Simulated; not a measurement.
# CrCl3: parallel and opposed starts

Wanted: the moments of CrCl3 and the energy of each order that was tried.

Method: PBEsol with U = 3.5 eV on Cr d; plane-wave spin-polarised DFT, collinear, default PAW files, self-consistent single point.

**1. Starting point**

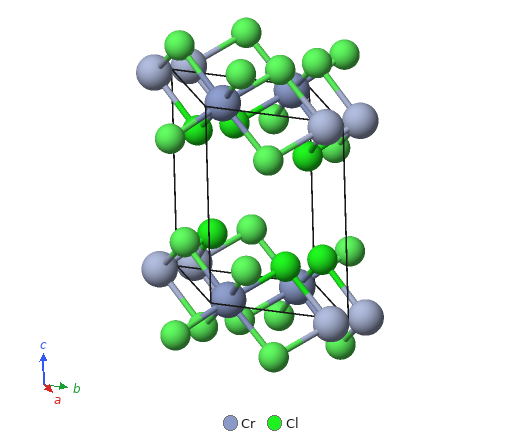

The cell as given, slightly off an axis (chromium light blue, chlorine green). Some periodic images of atoms are drawn too.

**2. Start 1: ferro ++**

The first start has every moment pointing the same way.

input.yaml

```yaml
crystal:
  lattice:
    - [5.9959697142, 0.0, 0.0]
    - [-2.9939539373, 5.1951073216, 0.0]
    - [-0.9521325814, -1.6335001831, 5.9990567184]
  atoms:
    - { symbol: Cr, position: [0.16669417, 0.83326796, 0.99999691], spin: 3.0 }
    - { symbol: Cr, position: [0.83330583, 0.16673204, 3.09e-06], spin: 3.0 }
    - { symbol: Cl, position: [0.07390778, 0.42990995, 0.77754879] }
    - { symbol: Cl, position: [0.5703443, 0.9256745, 0.22233403] }
    - { symbol: Cl, position: [0.78631975, 0.78664955, 0.77657974] }
    - { symbol: Cl, position: [0.21368025, 0.21335045, 0.22342026] }
    - { symbol: Cl, position: [0.4296557, 0.0743255, 0.77766597] }
    - { symbol: Cl, position: [0.92609222, 0.57009005, 0.22245121] }
magnetization:
  spin_polarized: true
kpoints:
  mp_grid: { grid: [6, 6, 4] }
hamiltonian:
  xc: pbesol
  hubbard:
    sites: [{ species: Cr, l: d, u_eff: 3.5 }]
    projectors: ortho-atomic
scf:
  occupations: { method: fermi_dirac, width: 0.05 }
checkpoint:
  write: ground.run
  compress: false
  write_wavefunctions: false
  write_every: 100000
```

Started as:

```
$ dft run input.yaml --threads 8 --pin off --max-ram 15360MiB --backend cpu --events-out ev --progress --plain --runs-dir out
```

Numbers of over 12 decimals in the logs are rounded to 6 here.

Log:

```text
Engine: dft, aarch64-unknown-linux-gnu
Pseudopotentials: kind: paw
Pseudopotential: Cr, paw, valence charge 14, recommended cutoff 420 eV (normal), Cr.paw
Pseudopotential: Cl, paw, valence charge 7, recommended cutoff 420 eV (normal), Cl.paw
Functional definition: PBEsol
  exchange = pbesol_x
  correlation = pbesol_c
Crystal: 8 atoms, lattice volume = 186.869 Å³
Basis set: ecut = 420 eV, 3647 PW (Γ)
Bands: 46, of which v1, the nominal top of the filled ones, is band 35 counted from 1 (34 counted from 0)
Symmetry: 2 space group operations
Space group: P-1 (ITA 2), of the structure as read, at distance tolerance 5.7e-5 Å
Magnetic group: BNS 2.4 (UNI 4), of the structure as read, at distance tolerance 5.7e-5 Å
k-points: 76 of 144
Non-local potential: Cr, projectors of the file, l = 0: 3, l = 1: 2, l = 2: 3, l = 3: 1
Non-local potential: Cl, projectors of the file, l = 0: 2, l = 1: 2, l = 2: 2
PAW form: soft (Blöchl's): semilocal exchange-correlation on the pseudo side does not see the compensation charge
PAW frozen core: Cr, regenerated for the run's functional, and the local potential with it (the file was generated under x = pbe(κ = 0.804, μ = 0.219515), c = pbe(β = 0.066725))
PAW frozen core: Cl, regenerated for the run's functional, and the local potential with it (the file was generated under x = pbe(κ = 0.804, μ = 0.219515), c = pbe(β = 0.066725))
PAW one-centre angular grid: Cr, 590 points (default); XC on 64 Gauss nodes
PAW one-centre angular grid: Cl, 110 points (default); XC on 64 Gauss nodes
Initial density: superposition of atomic densities (chi_scale 0.1, normalization cell, long waves kept (reshape's long-wave potential 0.18 eV rms))
Starting moments: Σ|m| = 6 μB on 2 of 8 sites
Initial wavefunctions: pseudopotential atomic-orbital guess
Functional: x = pbesol(κ = 0.804, μ = 0.123457), c = pbesol(β = 0.046)
SCF iter   1: F=—  HF=-13070.911162 eV  |F-HF|=—  |Δ(HF+E_count)|=         —  Δρ=6.75e-2 (↑6.75e-2 ↓4.24e-2)  dr2=4.03e1  dr2_m=5.98e-1  M=6.000 μB ∫|m|=7.865 μB  β_m=1.00  ethr=3.10e-3  ⟨swp⟩=8.5  Hψ=30319  notcnv=0
preconditioner: auto → Resta (q_TF=auto, 2.316 Å⁻¹)  ε∞=5.7  [insulator: Δε(μ)=0.581 eV  Ē_g=9.199 eV  σ=0.050 eV  W_gap=0.99  n_scr=38 (ndim 8)  ℏωp=20.0 eV  f_vac=0.078  D(μ)=0.02/eV (n_scr^D=0)  ε∞_Penn≈5.7]
spin=Collinear: Resta preconditioning applied to the charge; magnetization (m = ρ↑ − ρ↓) channel mixes plain (no charge-response kernel on spin).
SCF iter   2: F=—  HF=-13067.231203 eV  |F-HF|=—  |Δ(HF+E_count)|=    3.68e0  Δρ=2.87e-2 (↑2.87e-2 ↓1.34e-2)  dr2=2.68e0  dr2_m=1.73e-1  M=6.000 μB ∫|m|=7.507 μB  β_m=1.00  ethr=3.10e-3  ⟨swp⟩=3.4  Hψ=16293  notcnv=0  defer=303
SCF iter   3: F=—  HF=-13067.594000 eV  |F-HF|=—  |Δ(HF+E_count)|=   3.63e-1  Δρ=1.23e-2 (↑1.14e-2 ↓1.23e-2)  dr2=1.13e0  dr2_m=8.40e-3  M=6.000 μB ∫|m|=7.611 μB  β_m=1.00  ethr=3.10e-3  ⟨swp⟩=2.8  Hψ=12545  notcnv=0  defer=303
SCF iter   4: F=—  HF=-13067.745769 eV  |F-HF|=—  |Δ(HF+E_count)|=   1.52e-1  Δρ=9.97e-3 (↑9.97e-3 ↓3.18e-3)  dr2=3.49e-1  dr2_m=2.76e-2  M=6.000 μB ∫|m|=7.751 μB  β_m=1.00  ethr=1.61e-3  ⟨swp⟩=3.0  Hψ=13640  notcnv=0  defer=303
SCF iter   5: F=—  HF=-13067.873088 eV  |F-HF|=—  |Δ(HF+E_count)|=   1.27e-1  Δρ=1.13e-2 (↑1.13e-2 ↓2.84e-3)  dr2=4.62e-1  dr2_m=3.47e-2  M=6.000 μB ∫|m|=7.444 μB  β_m=0.30  ethr=4.99e-4  ⟨swp⟩=3.2  Hψ=15102  notcnv=0  defer=303
SCF iter   6: F=—  HF=-13067.935346 eV  |F-HF|=—  |Δ(HF+E_count)|=   6.23e-2  Δρ=4.97e-3 (↑4.97e-3 ↓7.83e-4)  dr2=6.53e-2  dr2_m=1.01e-2  M=6.000 μB ∫|m|=7.441 μB  β_m=1.00  ethr=4.99e-4  ⟨swp⟩=2.3  Hψ=9572  notcnv=0  defer=305
SCF iter   7: F=—  HF=-13067.991625 eV  |F-HF|=—  |Δ(HF+E_count)|=   5.63e-2  Δρ=9.53e-4 (↑9.53e-4 ↓6.03e-4)  dr2=2.07e-3  dr2_m=4.20e-4  M=6.000 μB ∫|m|=7.410 μB  β_m=1.00  ethr=9.32e-5  ⟨swp⟩=2.4  Hψ=11800  notcnv=0  defer=311
SCF iter   8: F=—  HF=-13068.021064 eV  |F-HF|=—  |Δ(HF+E_count)|=   2.94e-2  Δρ=7.00e-4 (↑3.62e-4 ↓7.00e-4)  dr2=1.68e-3  dr2_m=1.34e-4  M=6.000 μB ∫|m|=7.365 μB  β_m=0.30  ethr=2.95e-6  ⟨swp⟩=2.0  Hψ=13317  notcnv=0  defer=326
SCF iter   9: F=—  HF=-13068.037354 eV  |F-HF|=—  |Δ(HF+E_count)|=   1.63e-2  Δρ=1.13e-3 (↑1.13e-3 ↓3.70e-4)  dr2=1.65e-3  dr2_m=9.44e-4  M=6.000 μB ∫|m|=7.317 μB  β_m=0.30  ethr=2.40e-6  ⟨swp⟩=2.6  Hψ=10945  notcnv=0  defer=326
SCF iter  10: F=—  HF=-13068.047230 eV  |F-HF|=—  |Δ(HF+E_count)|=   9.88e-3  Δρ=9.81e-4 (↑9.81e-4 ↓5.21e-4)  dr2=6.42e-4  dr2_m=9.52e-4  M=6.000 μB ∫|m|=7.289 μB  β_m=0.30  ethr=2.36e-6  ⟨swp⟩=2.6  Hψ=10395  notcnv=0  defer=326
[...]
SCF iter  16: F=—  HF=-13068.062193 eV  |F-HF|=—  |Δ(HF+E_count)|=   4.15e-4  Δρ=1.04e-3 (↑1.04e-3 ↓1.12e-4)  dr2=2.47e-3  dr2_m=5.31e-4  M=6.000 μB ∫|m|=7.176 μB  β_m=0.30  ethr=3.75e-7  ⟨swp⟩=2.5  Hψ=10729  notcnv=0  defer=327
SCF iter  17: F=—  HF=-13068.062755 eV  |F-HF|=—  |Δ(HF+E_count)|=   5.62e-4  Δρ=1.08e-3 (↑1.08e-3 ↓9.90e-5)  dr2=3.45e-3  dr2_m=4.48e-4  M=6.000 μB ∫|m|=7.164 μB  β_m=0.30  ethr=3.75e-7  ⟨swp⟩=1.0  Hψ=6638  notcnv=0  defer=327
Mixer restart at iter 17: flushing history
spin-set hold released at iteration 17 (site moments' squared step at or under half its running peak, from the soft ceiling on): the magnetisation degrees of freedom join the quasi-Newton model from the next iteration; the mixer history was flushed
SCF iter  18: F=—  HF=-13068.062486 eV  |F-HF|=—  |Δ(HF+E_count)|=   2.68e-4  Δρ=3.63e-4 (↑3.63e-4 ↓2.33e-4)  dr2=1.12e-4  dr2_m=1.41e-4  M=6.000 μB ∫|m|=7.163 μB  β_m=0.35  ethr=3.75e-7  ⟨swp⟩=2.0  Hψ=11944  notcnv=0  defer=327
SCF iter  19: F=—  HF=-13068.062662 eV  |F-HF|=—  |Δ(HF+E_count)|=   1.76e-4  Δρ=2.81e-4 (↑2.81e-4 ↓2.04e-4)  dr2=4.31e-5  dr2_m=9.63e-5  M=6.000 μB ∫|m|=7.154 μB  β_m=0.38  ethr=1.59e-7  ⟨swp⟩=1.9  Hψ=8269  notcnv=0  defer=327
SCF iter  20: F=—  HF=-13068.062845 eV  |F-HF|=—  |Δ(HF+E_count)|=   1.83e-4  Δρ=1.42e-4 (↑1.11e-4 ↓1.42e-4)  dr2=3.90e-6  dr2_m=2.58e-5  M=6.000 μB ∫|m|=7.141 μB  β_m=0.70  ethr=6.15e-8  ⟨swp⟩=2.0  Hψ=10439  notcnv=0  defer=332
SCF iter  21: F=—  HF=-13068.062909 eV  |F-HF|=—  |Δ(HF+E_count)|=   6.43e-5  Δρ=2.56e-5 (↑2.56e-5 ↓5.01e-6)  dr2=1.51e-6  dr2_m=2.07e-7  M=6.000 μB ∫|m|=7.126 μB  β_m=0.81  ethr=5.57e-9  ⟨swp⟩=3.2  Hψ=13843  notcnv=0  defer=332
iter 22 met the thresholds in force, and the SCF goes on: an eigenvalue changes by 1.10 meV, over its tolerance of 0.50 meV (output.eigenvalues, Limitations)
SCF iter  22: F=-13068.062909 eV  HF=-13068.062909 eV  |F-HF|=5.25e-8  |Δ(HF+E_count)|=   8.97e-8  Δρ=4.73e-6 (↑4.73e-6 ↓1.86e-6)  dr2=7.69e-8  dr2_m=3.94e-9  M=6.000 μB ∫|m|=7.126 μB  β_m=0.91  ethr=1.43e-10  ⟨swp⟩=1.2  Hψ=19127  notcnv=0
SCF iter  23: F=-13068.062909 eV  HF=-13068.062909 eV  |F-HF|=5.24e-10  |Δ(HF+E_count)|=   2.94e-9  Δρ=2.32e-7 (↑2.32e-7 ↓1.83e-7)  dr2=2.09e-10  dr2_m=3.20e-11  M=6.000 μB ∫|m|=7.126 μB  ethr=1.10e-10  ⟨swp⟩=1.0  Hψ=17803  notcnv=0
SCF 1 converged in 23 iterations: F = -13068.062909 eV  dr2 = 2.09e-10
  greatest PAW one-centre occupation: 1.000 electrons in one spin orbital (limit 2), on the Cr atom at site 1 (counted from 0), in its partial waves of l = 0
SCF converged after 23 iterations
an eigenvalue changed by more than its tolerance at an iteration that met the thresholds in force, so the SCF went on 1 time: the last check found none over its tolerance
Magnetization: 6.0000 μB (38.0000 up, 32.0000 down)
Absolute magnetization: 7.1221 μB (∫|ρ↑−ρ↓|, with the PAW one-centre terms)
Spin contamination: 0.1833 ħ² per cell (⟨S²⟩ above its minimum at these occupations)
Per-site moments (μB) at R_I (Å): [(2.821342, 0.969597), (2.821342, 0.969597), (-0.066433, 0.969682), (-0.066437, 0.969597), (-0.066437, 0.970031), (-0.066437, 0.970031), (-0.066437, 0.969597), (-0.066433, 0.969682)]
Free energy (F): -13068.062909 eV
Harris-Foulkes:  -13068.062909 eV  (|F-HF|=5.24e-10)
Internal energy: -13068.062909 eV  (E = F + TS)
E sigma→0 (E₀):  -13068.062909 eV
Fermi energy:    4.008904 eV
--- Per-component energies (eV) ---
  E_band       = -838.039016
  E_kinetic    = 1641.121027
  E_local      = -7102.327134  (includes V_loc(G=0)·N_el)
  E_nonlocal   = 338.211511
  E_hartree    = 2915.007283
  E_xc         = -907.676190
  E_vxc        = -1076.108579  (∫ρ·V_xc dr)
  E_hubbard    = 3.787162  (on-site DFT+U / exact-exchange correction)
  E_vhub       = -8.192533  (the Hubbard potential's part of the band-sum identity)
  E_paw        = -6186.375085  (= ΣΔE_a)
  E_vpaw       = -460.758683  (= ΣTr[D̂ρ^β])
  E_aug_tail   = 0.001313  (compensation charges beyond the density's cutoff)
  E_ewald      = -3770.603388
  E_core_change = 0.790592  (= ΣΔE_core)
  E_smearing   = -0.000000  (= −TS)
  E_closure    = 0.000000  (closes the sum)
  Σ components = -13068.062909   (vs F -13068.062909, Δ=0.00e0)
Occupation matrices written to <dir>
```

Run time: 24 s. Hardware: 8 threads of Arm Neoverse V1, shared host; peak memory 1.5 GiB.

Reading the cycles: dr2 is the Hartree energy of the density residual (eV), the measure of convergence; HF is the Harris–Foulkes estimate of the energy, which meets the free energy F at convergence.

Site moment by atom:

| atom | site moment (μB) |
| --- | --- |
| Cr1 | 2.82 |
| Cr2 | 2.82 |
| Cl3 | -0.07 |
| Cl4 | -0.07 |
| Cl5 | -0.07 |
| Cl6 | -0.07 |
| Cl7 | -0.07 |
| Cl8 | -0.07 |

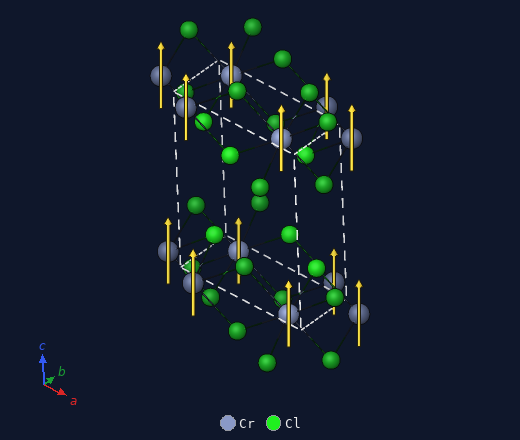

Site moment as arrows, the longest 2.82 μB. Up and down stand for the sign. Arrows give size and sign along the axis of quantisation, drawn up and down the page. Some periodic images of atoms are drawn too.

The run ends ferromagnetic, with moments up to 2.82 μB.

(Part 1 of 3 ends here.)

[Logs and program files are shortened in this print: banners, set-up blocks, solver, clock and traceback lines can be left out without a mark of their own.]

[Logs are printed without paths, hosts, clocks, repeated set-up lines and the standing remarks that a program may print on its own settings, such as how far it seeks lower states.]

[Hosts, paths, dates, database ids (printed as entryN), source tags and the programs' standing remarks are cut or masked in the printed files.]

[Where a cell is said to come from a database of computed structures, the database is the Materials Project.]
